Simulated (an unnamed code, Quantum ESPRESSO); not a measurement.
# ZrO2 (P4_2/nmc): modes at Γ and the response to a field, part 4 of 4

Which modes does ZrO2 (P4_2/nmc) have at the zone centre?

Quantum ESPRESSO 7.5; DFT LDA, scalar-relativistic, plane waves, GBRV ultrasoft pseudopotentials.

So far, mean high-frequency dielectric constant: step 11 (cross-check with the unnamed code) 5.57.

## (12) Side by side: QE GBRV and the unnamed code, PseudoDojo

Worked out from the results:

```
root-mean-square difference : 1.28 cm⁻¹
largest difference          : 2.16 cm⁻¹
```

The 12 of 15 modes that differ most. Frequencies side by side:

```
q (reciprocal lattice)  mode  QE GBRV (cm⁻¹)  unnamed, PseudoDojo (cm⁻¹)
                 0 0 0     6             146                      144.8
                 0 0 0     7             146                      144.8
                 0 0 0     8           266.2                      264.7
                 0 0 0     9           322.8                      322.2
                 0 0 0    10           334.5                      332.9
                 0 0 0    11           441.6                      439.5
                 0 0 0    12           441.6                      439.5
                 0 0 0    13             463                      462.4
                 0 0 0    14             463                      462.4
                 0 0 0    15           599.3                      598.4
                 0 0 0    16           648.8                      647.1
                 0 0 0    17           648.8                      647.1
```

The two runs side by side. Further quantities:

```
                                                                               quantity  QE GBRV  unnamed, PseudoDojo
                                                                                mean ε∞    5.598               5.567
largest Born charge in size (e; the first before, the second after the charge sum rule)    5.527               5.523
                                                       summed IR intensity ((D/Å)²/amu)    184.5               184.1
```

At the zone centre the largest difference (acoustic modes at Γ apart) is 0.3 % of the highest mode.

## (13) A second program

The same cell goes through another code, with its own cutoff. It uses its own PAW datasets, so the potentials differ. Its k mesh is centred on Γ.

This step: DFT LDA, scalar-relativistic, plane waves, PAW (unnamed code).

input.yaml reads:

```yaml
crystal:
  lattice:
    - [3.558420127, 0.0, 0.0]
    - [0.0, 3.558420127, 0.0]
    - [0.0, 0.0, 5.1116601398]
  atoms:
    - { symbol: Zr, position: [0.0, 0.0, 0.0] }
    - { symbol: Zr, position: [0.5, 0.5, 0.5] }
    - { symbol: O, position: [0.0, 0.5, 0.2072651855] }
    - { symbol: O, position: [0.0, 0.5, 0.7072651855] }
    - { symbol: O, position: [0.5, 0.0, 0.2927348145] }
    - { symbol: O, position: [0.5, 0.0, 0.7927348145] }
kpoints:
  mp_grid: { grid: [8, 8, 4] }
hamiltonian:
  xc: lda
scf:
  occupations: { method: fixed }
output:
  eigenvalues: true
phonons:
  method: dfpt
  dielectric: true
  rigid_motions: translations
```

Run with:

```console
> dft run input.yaml --threads 4 --pin off --max-ram 16384MiB --backend cpu --events-out ev --progress --plain --runs-dir out
```

Numbers of over 12 decimals in the logs are rounded to 6 here.

What it wrote:

```text
[...]
Crystal: 6 atoms, lattice volume = 64.726 Å³
Basis set: ecut = 420 eV, 1253 PW (Γ), exchange–correlation on 48×48×72 points (8 copies of the dense FFT grid, shifted against one another)
Bands: 30, of which v1, the nominal top of the filled ones, is band 24 counted from 1 (23 counted from 0)
Symmetry: 16 space group operations
k-points: 132 of 256 (irreducible under 1 space group operation, time reversal used)
[...]
SCF iter   1: F=—  HF=-10387.235737 eV  |F-HF|=—  |Δ(HF+E_count)|=         —  Δρ=1.83e-2  dr2=1.87e-1  ethr=1.77e-3  ⟨swp⟩=4.2  Hψ=14734  notcnv=0  defer=278
[...]
SCF iter   8: F=-10387.189240 eV  HF=-10387.189240 eV  |F-HF|=3.64e-12  |Δ(HF+E_count)|=  5.07e-10  Δρ=1.25e-7  dr2=5.80e-12  ethr=1.00e-12  ⟨swp⟩=11.8  Hψ=22272  notcnv=0
SCF 1 converged in 8 iterations: F = -10387.189240 eV  dr2 = 5.80e-12
[...]
Bands: 25, of which v1, the nominal top of the filled ones, is band 24 counted from 1 (23 counted from 0)
k-points: 20 of 256
[...]
Eigensolver: Dense (20 Hₖ)
SCF iter   1: F=—  HF=-10387.188980 eV  |F-HF|=—  |Δ(HF+E_count)|=         —  Δρ=7.50e-4  dr2=6.50e-5  ethr=1.00e-1
[...]
SCF iter   4: F=-10387.188950 eV  HF=-10387.188950 eV  |F-HF|=8.77e-9  |Δ(HF+E_count)|=   8.12e-7  Δρ=5.87e-6  dr2=1.78e-8  ethr=5.11e-9
SCF 1 converged in 4 iterations: F = -10387.188950 eV  dr2 = 1.78e-8
[...]
SCF converged after 8 iterations
Free energy (F): -10387.189240 eV
[...]
Internal energy: -10387.189240 eV  (E = F + TS)
E sigma→0 (E₀):  -10387.189240 eV
Fermi energy:    11.518852 eV
[...]
--- Band table (eV; the first three rows and the last of 132) ---
  k-point 0: bands = [... 20 lower, 11.0483, 11.3797, 11.3797, 11.3978, 15.4906, 15.9889, 16.5106, 16.8716, ... 2 higher]
  k-point 1: bands = [... 20 lower, 10.7435, 10.7435, 11.4294, 11.4294, 15.6615, 16.2399, 16.6297, 16.6489, ... 2 higher]
  k-point 2: bands = [... 20 lower, 11.0875, 11.0875, 11.4752, 11.4752, 16.1112, 16.1112, 16.6585, 16.6585, ... 2 higher]
  k-point 131: bands = [... 20 lower, 10.1619, 10.1619, 11.5189, 11.5189, 16.7619, 16.7619, 17.0546, 17.0546, ... 2 higher]
[...]
ASR residual: 1.463e-4 → 0.000e0 eV/Å²; symmetrization residual: 1.617e-5 eV/Å²
  ASR residual per site (eV/Å²): 1.46e-4 1.46e-4 2.39e-5 2.39e-5 2.39e-5 2.39e-5
[...]
ε∞ (high-frequency dielectric tensor):
        5.769720     0.000000     0.000000
        0.000000     5.769720     0.000000
        0.000000     0.000000     5.256099
  ε⁰ (static dielectric tensor: ions relaxed, cell fixed):
       50.692783     0.000000    -0.000000
        0.000000    50.692783     0.000000
       -0.000000     0.000000    20.253778
  ε⁰ − ε∞ (ionic part):
       44.923063     0.000000    -0.000000
        0.000000    44.923063     0.000000
       -0.000000     0.000000    14.997678
[...]
Born effective charges Z* (e; rows j = field, columns β = displacement):
    site 0:
         5.74112   -0.00000    0.00000
        -0.00000    5.74112    0.00000
        -0.00000    0.00000    5.08359
    site 1:
         5.74112   -0.00000   -0.00000
        -0.00000    5.74112   -0.00000
         0.00000   -0.00000    5.08359
    site 2:
        -2.19300    0.00000   -0.00000
         0.00000   -3.54811    0.00000
        -0.00000    0.00000   -2.54179
    site 3:
        -3.54811    0.00000    0.00000
        -0.00000   -2.19300    0.00000
         0.00000    0.00000   -2.54179
    site 4:
        -2.19300    0.00000    0.00000
         0.00000   -3.54811   -0.00000
         0.00000   -0.00000   -2.54179
    site 5:
        -3.54811    0.00000    0.00000
        -0.00000   -2.19300    0.00000
        -0.00000   -0.00000   -2.54179
  Z* charge neutrality: 8.736e-3 e pre-enforcement
[...]
optical modes at Γ without the LO–TO term, one row a degenerate level:
      ω (cm⁻¹)  modes    IR ((D/Å)²/amu)
        142.34      2             0.0000
        144.88      2            47.9000
        264.53      1             0.0000
        322.03      1             0.0000
        332.56      1            50.3375
        439.32      2            85.7985
        461.75      2             0.0000
        597.50      1             0.0000
        646.40      2             0.0000
        660.42      1             0.0000
  optical modes at Γ + LO–TO along q̂ = [1.0000, 0.0000, 0.0000]:
      ω (cm⁻¹)  modes    IR ((D/Å)²/amu)
        142.34      2             0.0000
        144.88      1            23.9500
        259.53      1             2.2124
[...]
optical modes at Γ + LO–TO along q̂ = [0.0000, 1.0000, 0.0000]:
      ω (cm⁻¹)  modes    IR ((D/Å)²/amu)
[...]
660.42      1             0.0000
        726.93      1            64.6369
  optical modes at Γ + LO–TO along q̂ = [0.0000, 0.0000, 1.0000]:
      ω (cm⁻¹)  modes    IR ((D/Å)²/amu)
        142.34      2             0.0000
        144.88      2            47.9000
        264.53      1             0.0000
        322.03      1             0.0000
        439.32      2            85.7985
        461.75      2             0.0000
        597.50      1             0.0000
        646.40      2             0.0000
        652.82      1            50.3375
        660.42      1             0.0000
```

Wall time 65 s (4 threads of Arm Neoverse V1, shared host); peak memory 1.4 GiB.

Read from the output:

```yaml
gap_on_the_k_mesh: 3.972 eV
sum_rule_residual_before_enforcement: 1.46e-4 eV/Å²
miss_of_the_charge_sum_rule: 0.008736 e
estimated_error_of_the_dielectric_tensor: 0.01820
estimated_error_of_the_born_charges: 0.02890 e
highest_optical_zone_centre_mode_no_lo_to_term: 660.4 cm⁻¹
lowest_optical_zone_centre_mode: 142.3 cm⁻¹
mean_high_frequency_dielectric_constant: 5.598
largest_born_charge_in_size_third_of_the_trace: 5.522 e
mean_static_dielectric_constant: 40.55
highest_mode_moved_by_the_lo_to_term: 726.9 cm⁻¹
```

Transverse modes. Infrared lines, with heights relative to the strongest:

```
position (cm⁻¹)  label  IR intensity ((D/Å)²/amu), degenerate modes summed, relative
            142     Eg                                                           0.0
            145     Eu                                                            56
            264    A1g                                                           0.0
            322    B1g                                                           0.0
            333    A2u                                                            59
            439     Eu                                                           100
            462     Eg                                                           0.0
            598    B1g                                                           0.0
            646     Eg                                                           0.0
            660    B2u                                                           0.0
```

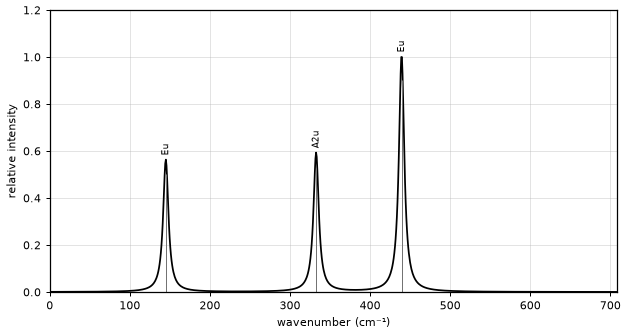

The infrared spectrum, broadened with Lorentzians of width 8 cm⁻¹; bars mark the lines.

## (14) Side by side: QE GBRV and the unnamed code, PAW

Worked out from the results:

```yaml
root_mean_square_difference: 1.67 cm⁻¹
largest_difference: 2.37 cm⁻¹
```

The 12 of 15 modes that differ most. Frequencies side by side:

```
q (reciprocal lattice)  mode  QE GBRV (cm⁻¹)  unnamed, PAW (cm⁻¹)
                 0 0 0     6             146               144.9
                 0 0 0     7             146               144.9
                 0 0 0     8           266.2               264.5
                 0 0 0    10           334.5               332.6
                 0 0 0    11           441.6               439.3
                 0 0 0    12           441.6               439.3
                 0 0 0    13             463               461.8
                 0 0 0    14             463               461.8
                 0 0 0    15           599.3               597.5
                 0 0 0    16           648.8               646.4
                 0 0 0    17           648.8               646.4
                 0 0 0    18             662               660.4
```

The two runs side by side. Further quantities:

```
                                                                               quantity  QE GBRV  unnamed, PAW
                                                                                mean ε∞    5.598        5.599
largest Born charge in size (e; the first before, the second after the charge sum rule)    5.527        5.522
                                                       summed IR intensity ((D/Å)²/amu)    184.5          184
```

At the zone centre the largest difference (acoustic modes at Γ apart) is 0.4 % of the highest mode.

## (15) Summary of results

```yaml
space_group_after_relaxation: P4_2/nmc
volume_per_atom: 10.8 Å³
gap_on_the_k_mesh: 3.98 eV
highest_optical_zone_centre_mode_no_lo_to_term: 662.0 cm⁻¹
lowest_optical_zone_centre_mode: 143.2 cm⁻¹
highest_mode_moved_by_the_lo_to_term: 728.9 cm⁻¹
mean_high_frequency_dielectric_constant: 5.60
largest_born_charge_in_size_third_of_the_trace: 5.53 e
mean_static_dielectric_constant: 40.0
imaginary_optical_modes_at_the_zone_centre_no_q_mesh_in_this_session: none
largest_difference_from_dft_pseudodojo: 2.16 cm⁻¹
```

What this shows: At the LDA level the optical modes of ZrO2 (P4_2/nmc) at the zone centre (no LO-TO term) run from 143 to 662 cm⁻¹. Along the directions run, the highest mode that the macroscopic field moves lies at 729 cm⁻¹. Lattice motion raises the mean dielectric constant from 5.598 to 40.02. The Born charge of O is -2.766 e against a formal charge of -2: displacements drive charge along the bonds, a mark of mixed ionic and covalent bonding and of large LO-TO splittings. Of the 15 optical modes, 9 are Raman active alone, 5 are infrared active alone and 1 is silent; inversion symmetry keeps the two sets apart. QE GBRV and the unnamed code, PseudoDojo differ by 1.3 cm⁻¹ in the root mean square and by 2.2 cm⁻¹ at most, 0.3 % of the highest mode compared (acoustic modes at Γ left out); the two use different potentials, and the cell was not relaxed for the second set. QE GBRV and the unnamed code, PAW differ by 1.7 cm⁻¹ in the root mean square and by 2.4 cm⁻¹ at most, 0.4 % of the highest mode compared (acoustic modes at Γ left out); the two use different potentials, and the cell was not relaxed for the second set. These are harmonic frequencies at zero temperature: anharmonic shifts and linewidths and thermal expansion are left out. The LDA runs differ in the fit of the correlation energy, Perdew-Zunger in some and Perdew-Wang in others.

[Host names and launcher messages were left out of these logs when they were recorded.]

[Logs are printed without paths, hosts, clocks, repeated set-up lines and the standing remarks that a program may print on its own settings, such as how far it seeks lower states.]

[Hosts, paths, dates, database ids (printed as entryN), source tags and the programs' standing remarks are cut or masked in the printed files.]
